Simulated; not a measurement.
# Geometry relaxation, with input and output: CH4BI

CH4BI, computed with RKS PBE0-D4/def2-TZVP.

Figures and captions count atoms from 1; the log counts them from 0 in places.

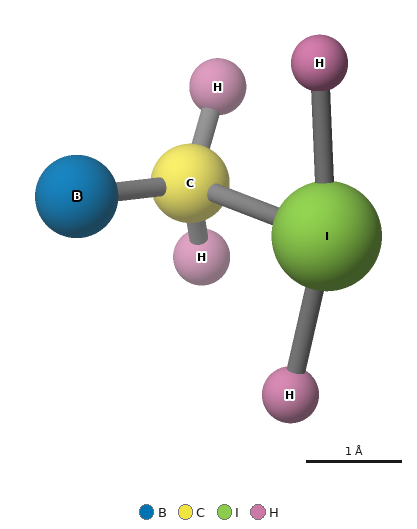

Figure 1. The structure as given in the input (ball-and-stick view, seen at a tilt).

### Input
```yaml
crystal:
  periodic: [false, false, false]
  atoms:
    - {symbol: B, position_ang: [0.286435, -1.111981, 1.178412]}
    - {symbol: C, position_ang: [0.688744, 0.031971, 0.219053]}
    - {symbol: I, position_ang: [-1.416182, 0.098254, -0.612670]}
    - {symbol: H, position_ang: [-0.673516, -1.159376, -1.725628]}
    - {symbol: H, position_ang: [-1.588540, 1.285106, 0.777729]}
    - {symbol: H, position_ang: [0.878488, 1.034248, 0.656830]}
    - {symbol: H, position_ang: [1.351086, -0.208589, -0.638334]}
basis:
  gaussian: {orbitals: def2-TZVP}
hamiltonian: {xc: pbe0, dispersion: d4}
relax: {f_tol: 0.005, max_steps: 200}
```

Hardware: 2 threads of Arm Neoverse V1, 23 GiB of memory available, shared host.

Run as:
```bash
dft run in.yaml --threads 2 --pin off --events-out ev --progress --plain --max-ram 4352MiB
```

### What the program printed
```
Functional definition: PBE0
  name "PBE0"
  cite "Adamo & Barone, J. Chem. Phys. 110, 6158 (1999) doi:10.1063/1.478522"
  cite "Perdew, Burke & Ernzerhof, Phys. Rev. Lett. 77, 3865 (1996) doi:10.1103/PhysRevLett.77.3865"
  parent pbe
  parameter a = 0.25
  parameter kappa = 0.804
  parameter beta = 0.06672455060314922
  exchange = (1 - a)*pbe_x(kappa = kappa, mu = beta*pi^2/3) + a*exact_x
  correlation = pbe_c(beta = beta)
943 factors; their error is unknown
mean field evaluation 1: about -9864.2624 eV, gradient 5.0e1 eV
mean field evaluation 2: about -9856.2194 eV, gradient 6.8e1 eV
mean field evaluation 4: about -9870.5327 eV, gradient 3.5e0 eV
mean field evaluation 8: about -9870.5481 eV, gradient 4.7e-2 eV
mean field evaluation 16: about -9870.8024 eV, gradient 8.8e-4 eV
mean field -9870.80239821 eV, -362.7452974640 hartree, gradient 1.7e-5 eV, S^2 0.000000; 0 other end points of the search recorded, 0 dependent functions left out
the calculation of the forces begins
reference -9870.80242588 eV, -362.7452984811 hartree; 20, 20 occupied and 116, 116 virtual orbitals, 943 factors
relax step   1: F+E_penalty+E_count = -9870.92996456 eV  Δ(F+E_penalty+E_count) = +0.000e0 eV  max|allowed force component| = 6.566e-1 eV/Å  Δτ_max = 0.0000 Å  (30 SCF iters, accepted)
these checks for a lower state are left out or cut short: starts, cluster_reference, orbital_swaps, neighbouring_geometries, increment
943 factors; their error is unknown
mean field -9870.79919092 eV, -362.7451795983 hartree, gradient 1.4e-5 eV, S^2 0.000000; 0 other end points of the search recorded, 0 dependent functions left out
the calculation of the forces begins
reference -9870.79921835 eV, -362.7451806063 hartree; 20, 20 occupied and 116, 116 virtual orbitals, 943 factors
relax step   2: F+E_penalty+E_count = -9870.92720721 eV  Δ(F+E_penalty+E_count) = +2.757e-3 eV  max|allowed force component| = 3.679e-1 eV/Å  Δτ_max = 0.1528 Å  (33 SCF iters, rejected (line search))
these checks for a lower state are left out or cut short: starts, cluster_reference, orbital_swaps, neighbouring_geometries, increment
943 factors; their error is unknown
mean field evaluation 32: about -9870.8529 eV, gradient 3.9e-3 eV
mean field -9870.85292489 eV, -362.7471542853 hartree, gradient 1.9e-5 eV, S^2 0.000000; 0 other end points of the search recorded, 0 dependent functions left out
the calculation of the forces begins
reference -9870.85295240 eV, -362.7471552964 hartree; 20, 20 occupied and 116, 116 virtual orbitals, 943 factors
relax step   3: F+E_penalty+E_count = -9870.98028042 eV  Δ(F+E_penalty+E_count) = -5.032e-2 eV  max|allowed force component| = 9.159e-2 eV/Å  Δτ_max = 0.0675 Å  (33 SCF iters, accepted)
these checks for a lower state are left out or cut short: starts, cluster_reference, orbital_swaps, neighbouring_geometries, increment
943 factors; their error is unknown
mean field -9870.85493760 eV, -362.7472282508 hartree, gradient 1.4e-5 eV, S^2 0.000000; 0 other end points of the search recorded, 0 dependent functions left out
the calculation of the forces begins
reference -9870.85496514 eV, -362.7472292632 hartree; 20, 20 occupied and 116, 116 virtual orbitals, 943 factors
relax step   4: F+E_penalty+E_count = -9870.98255304 eV  Δ(F+E_penalty+E_count) = -2.273e-3 eV  max|allowed force component| = 3.325e-2 eV/Å  Δτ_max = 0.0141 Å  (34 SCF iters, accepted)
these checks for a lower state are left out or cut short: starts, cluster_reference, orbital_swaps, neighbouring_geometries, increment
943 factors; their error is unknown
mean field -9870.85511953 eV, -362.7472349367 hartree, gradient 1.3e-5 eV, S^2 0.000000; 0 other end points of the search recorded, 0 dependent functions left out
the calculation of the forces begins
reference -9870.85514709 eV, -362.7472359497 hartree; 20, 20 occupied and 116, 116 virtual orbitals, 943 factors
relax step   5: F+E_penalty+E_count = -9870.98277716 eV  Δ(F+E_penalty+E_count) = -2.241e-4 eV  max|allowed force component| = 2.638e-2 eV/Å  Δτ_max = 0.0064 Å  (34 SCF iters, accepted)
these checks for a lower state are left out or cut short: starts, cluster_reference, orbital_swaps, neighbouring_geometries, increment
943 factors; their error is unknown
mean field -9870.85517864 eV, -362.7472371090 hartree, gradient 1.3e-5 eV, S^2 0.000000; 0 other end points of the search recorded, 0 dependent functions left out
the calculation of the forces begins
reference -9870.85520621 eV, -362.7472381221 hartree; 20, 20 occupied and 116, 116 virtual orbitals, 943 factors
relax step   6: F+E_penalty+E_count = -9870.98287222 eV  Δ(F+E_penalty+E_count) = -9.506e-5 eV  max|allowed force component| = 1.633e-2 eV/Å  Δτ_max = 0.0039 Å  (34 SCF iters, accepted)
these checks for a lower state are left out or cut short: starts, cluster_reference, orbital_swaps, neighbouring_geometries, increment
943 factors; their error is unknown
mean field -9870.85514797 eV, -362.7472359819 hartree, gradient 1.2e-5 eV, S^2 0.000000; 0 other end points of the search recorded, 0 dependent functions left out
the calculation of the forces begins
reference -9870.85517554 eV, -362.7472369952 hartree; 20, 20 occupied and 116, 116 virtual orbitals, 943 factors
relax step   7: F+E_penalty+E_count = -9870.98291293 eV  Δ(F+E_penalty+E_count) = -4.070e-5 eV  max|allowed force component| = 1.102e-2 eV/Å  Δτ_max = 0.0032 Å  (34 SCF iters, accepted)
these checks for a lower state are left out or cut short: starts, cluster_reference, orbital_swaps, neighbouring_geometries, increment
943 factors; their error is unknown
mean field evaluation 64: about -9870.6006 eV, gradient 4.6e-4 eV
mean field -9870.85514863 eV, -362.7472360064 hartree, gradient 1.2e-5 eV, S^2 0.000000; 0 other end points of the search recorded, 0 dependent functions left out
the calculation of the forces begins
reference -9870.85517621 eV, -362.7472370197 hartree; 20, 20 occupied and 116, 116 virtual orbitals, 943 factors
relax step   8: F+E_penalty+E_count = -9870.98291705 eV  Δ(F+E_penalty+E_count) = -4.129e-6 eV  max|allowed force component| = 7.313e-4 eV/Å  Δτ_max = 0.0013 Å  (35 SCF iters, accepted)
```

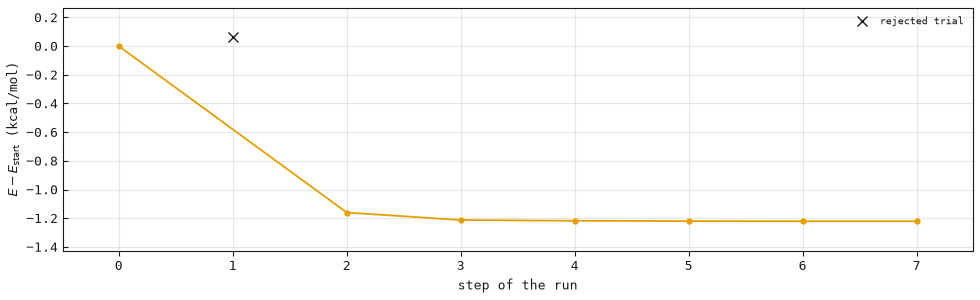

Figure 2. Progress of the relaxation, step by step (the first geometry is step 0 here and step 1 in the log).

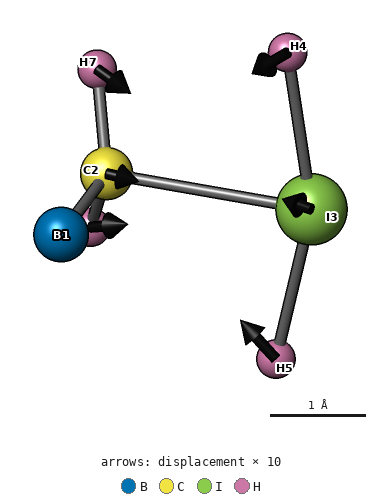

Figure 3. The starting structure with the displacements as black arrows, magnified 10 times (ball-and-stick view, seen at a tilt). The two geometries are laid on each other by the best rigid fit. After 7 geometry steps the energy has fallen by 1.22 kcal/mol. The largest force component goes from 0.66 to 0.00073 eV/Å. The line search rejected the trial step at point 1 (counted from 0) and went back. The largest moves after the best rigid fit, 0.057 Å, are those of H4 and H5. Largest moves by element: H 0.057 Å, I 0.039 Å, C 0.038 Å, B 0.008 Å. Among the contacts that change: C2–I3 2.264 → 2.190 Å, I3–H4 1.836 → 1.800 Å, C2–H6 1.110 → 1.092 Å, B1–C2 1.546 → 1.538 Å. (Atoms are counted from 1 in the order of the input.)

```
943 factors; their error is unknown
mean field -9870.85514863 eV, -362.7472360064 hartree, gradient 1.2e-5 eV, S^2 0.000000; 1 other end points of the search recorded, 0 dependent functions left out
the calculation of the forces begins
reference -9870.85517621 eV, -362.7472370197 hartree; 20, 20 occupied and 116, 116 virtual orbitals, 943 factors
Total energy: -9870.98294463 eV, -362.7519324225 hartree
Atom 0 at     0.291463    -1.106595     1.178000 Å, force     0.000230     0.000724    -0.000521 eV/Å
Atom 1 at     0.652600     0.030783     0.208146 Å, force     0.000731    -0.000125     0.000451 eV/Å
Atom 2 at    -1.378695     0.105829    -0.606469 Å, force     0.000051    -0.000169     0.000101 eV/Å
Atom 3 at    -0.641950    -1.128763    -1.689966 Å, force    -0.000258     0.000306    -0.000077 eV/Å
Atom 4 at    -1.539034     1.260458     0.765413 Å, force    -0.000179    -0.000122    -0.000232 eV/Å
Atom 5 at     0.839068     1.018162     0.635108 Å, force    -0.000240    -0.000246     0.000049 eV/Å
Atom 6 at     1.303062    -0.210241    -0.634840 Å, force    -0.000336    -0.000369     0.000230 eV/Å
Dipole moment:     0.111963     0.469476    -0.414204 e Å
```

### Trajectory as extended XYZ (Å, eV, eV/Å), 8 frames, from step=1 to step=8
```
7
Properties=species:S:1:pos:R:3:forces:R:3 step=1 energy=-9870.92996
B     0.2864   -1.1120    1.1784    0.0436   0.2147  -0.1954
C     0.6887    0.0320    0.2191   -0.1098   0.1739  -0.2025
I    -1.4162    0.0983   -0.6127    0.6566  -0.0045   0.2444
H    -0.6735   -1.1594   -1.7256   -0.0996   0.2438   0.2537
H    -1.5885    1.2851    0.7777    0.0858  -0.2507  -0.2522
H     0.8785    1.0342    0.6568   -0.1675  -0.5042  -0.2566
H     1.3511   -0.2086   -0.6383   -0.4092   0.1269   0.4086
7
Properties=species:S:1:pos:R:3:forces:R:3 step=2 energy=-9870.92721 accepted=F
B     0.2490   -1.1157    1.1684    0.0949   0.0613  -0.0263
C     0.6375    0.0234    0.2085    0.2586   0.2045  -0.0906
I    -1.3700    0.1107   -0.6079   -0.1548  -0.0439  -0.0172
H    -0.5822   -1.0996   -1.6201   -0.0966  -0.2709  -0.3679
H    -1.4506    1.2221    0.7590   -0.3047   0.2875   0.2042
H     0.7859    1.0320    0.6161    0.1562  -0.2593   0.0044
H     1.2569   -0.2034   -0.6686    0.0464   0.0207   0.2933
7
Properties=species:S:1:pos:R:3:forces:R:3 step=3 energy=-9870.98028
B     0.2710   -1.1052    1.1664    0.0431   0.0432  -0.0296
C     0.6587    0.0340    0.2067    0.0579   0.0129   0.0091
I    -1.3793    0.1034   -0.6045   -0.0451   0.0132  -0.0225
H    -0.6478   -1.1281   -1.6730    0.0587  -0.0808  -0.0839
H    -1.5361    1.2466    0.7599   -0.0093   0.0916   0.0915
H     0.8473    1.0222    0.6378   -0.0374  -0.0836  -0.0309
H     1.3127   -0.2031   -0.6380   -0.0678   0.0035   0.0663
7
Properties=species:S:1:pos:R:3:forces:R:3 step=4 energy=-9870.98255
B     0.2829   -1.1085    1.1731    0.0164   0.0125  -0.0060
C     0.6574    0.0297    0.2094   -0.0333   0.0317  -0.0254
I    -1.3792    0.1053   -0.6053    0.0208  -0.0079   0.0009
H    -0.6411   -1.1299   -1.6827   -0.0016  -0.0151  -0.0184
H    -1.5362    1.2588    0.7643   -0.0056   0.0149   0.0156
H     0.8378    1.0195    0.6348    0.0090  -0.0283   0.0085
H     1.3048   -0.2052   -0.6383   -0.0057  -0.0078   0.0247
7
Properties=species:S:1:pos:R:3:forces:R:3 step=5 energy=-9870.98278
B     0.2868   -1.1069    1.1747    0.0058  -0.0064   0.0017
C     0.6549    0.0314    0.2095   -0.0216  -0.0033  -0.0264
I    -1.3792    0.1044   -0.6069    0.0167   0.0140   0.0240
H    -0.6433   -1.1327   -1.6881    0.0043   0.0031   0.0036
H    -1.5365    1.2602    0.7645   -0.0110  -0.0008  -0.0068
H     0.8410    1.0180    0.6379   -0.0090   0.0079   0.0044
H     1.3027   -0.2049   -0.6363    0.0148  -0.0145  -0.0005
7
Properties=species:S:1:pos:R:3:forces:R:3 step=6 energy=-9870.98287
B     0.2898   -1.1075    1.1747   -0.0010  -0.0098   0.0099
C     0.6539    0.0304    0.2077   -0.0129   0.0081  -0.0003
I    -1.3791    0.1057   -0.6058    0.0105  -0.0049  -0.0026
H    -0.6427   -1.1313   -1.6877   -0.0046   0.0052   0.0025
H    -1.5397    1.2624    0.7651    0.0048  -0.0043  -0.0045
H     0.8390    1.0168    0.6363    0.0008   0.0140   0.0115
H     1.3053   -0.2070   -0.6348    0.0025  -0.0083  -0.0163
7
Properties=species:S:1:pos:R:3:forces:R:3 step=7 energy=-9870.98291
B     0.2917   -1.1072    1.1773    0.0015   0.0048  -0.0043
C     0.6530    0.0309    0.2079   -0.0093  -0.0110   0.0079
I    -1.3787    0.1058   -0.6064    0.0009  -0.0003   0.0002
H    -0.6424   -1.1295   -1.6892    0.0009  -0.0004  -0.0007
H    -1.5389    1.2612    0.7647    0.0003   0.0008   0.0010
H     0.8386    1.0177    0.6363    0.0025   0.0047  -0.0007
H     1.3033   -0.2095   -0.6351    0.0032   0.0014  -0.0034
7
Properties=species:S:1:pos:R:3:forces:R:3 step=8 energy=-9870.98292
B     0.2915   -1.1066    1.1780    0.0002   0.0007  -0.0005
C     0.6526    0.0308    0.2081    0.0007  -0.0001   0.0005
I    -1.3787    0.1058   -0.6065    0.0001  -0.0002   0.0001
H    -0.6420   -1.1288   -1.6900   -0.0003   0.0003  -0.0001
H    -1.5390    1.2605    0.7654   -0.0002  -0.0001  -0.0002
H     0.8391    1.0182    0.6351   -0.0002  -0.0002   0.0000
H     1.3031   -0.2102   -0.6348   -0.0003  -0.0004   0.0002
```

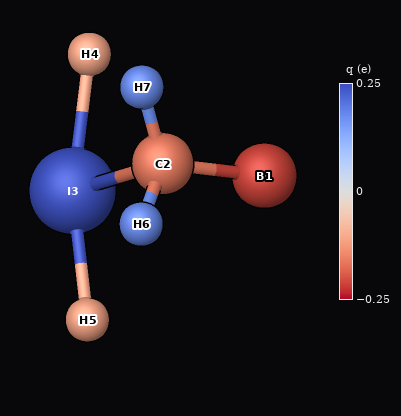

Figure 4. Mulliken charges, as the colour of each atom (ball-and-stick view, seen at an oblique angle; atoms are numbered from 1 in the order of the input). By element: B −0.21, C −0.16, I +0.24 and H −0.11 to +0.17 e.

### Key numbers

```json
{"quantity": "outcome", "value": "converged"}
{"quantity": "total energy", "value": "−9870.9829 eV"}
{"quantity": "mean-field energy", "value": "−9870.8552 eV"}
{"quantity": "dispersion energy", "value": "−0.1278 eV"}
{"quantity": "SCF solution under orbital rotations", "value": "stable"}
{"quantity": "largest force (length of the vector) at the end", "value": "0.001 eV/Å"}
{"quantity": "dipole moment", "value": "3.05 D"}
{"quantity": "wall time", "value": "24 s (CPU time 46 s)"}
{"quantity": "peak memory", "value": "0.26 GiB"}
```
